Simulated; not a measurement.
# Structure of LiPd

LiPd, hexagonal, space group P6̄m2 (No. 187), a = 2.744 Å and c = 4.137 Å. Cell and atoms were relaxed with PBEsol.

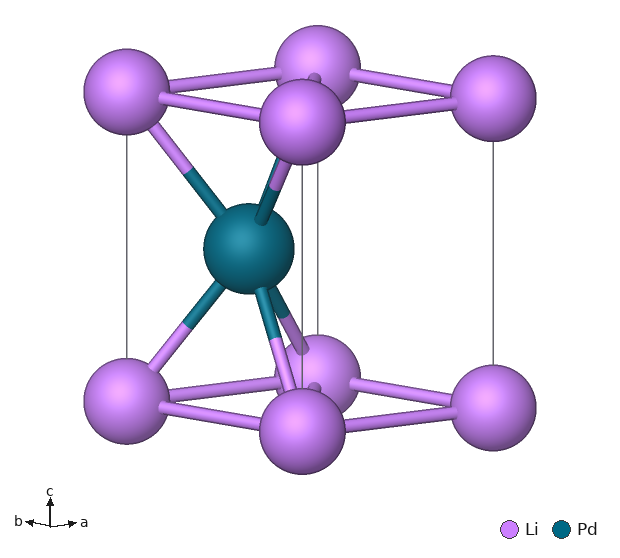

Around each Li lie six Pd and six Li, at the corners of an anticuboctahedron, six at 2.61 Å and six at 2.74 Å. Each Pd has six Li and six Pd neighbours, six at 2.61 Å and six at 2.74 Å, at the corners of an anticuboctahedron.

With 1 formula unit in a cell of 27.0 Å³ the density is 6.98 g/cm³. The structure is taken as given: this run doesn't tell whether it is the form that the compound takes at room conditions.

Measured cost: 28 s on 1 thread of Arm Neoverse V2, shared host (cell relaxation, PBEsol, LiPd, 2 atoms, k-mesh 16×16×10, cutoff 420 eV).
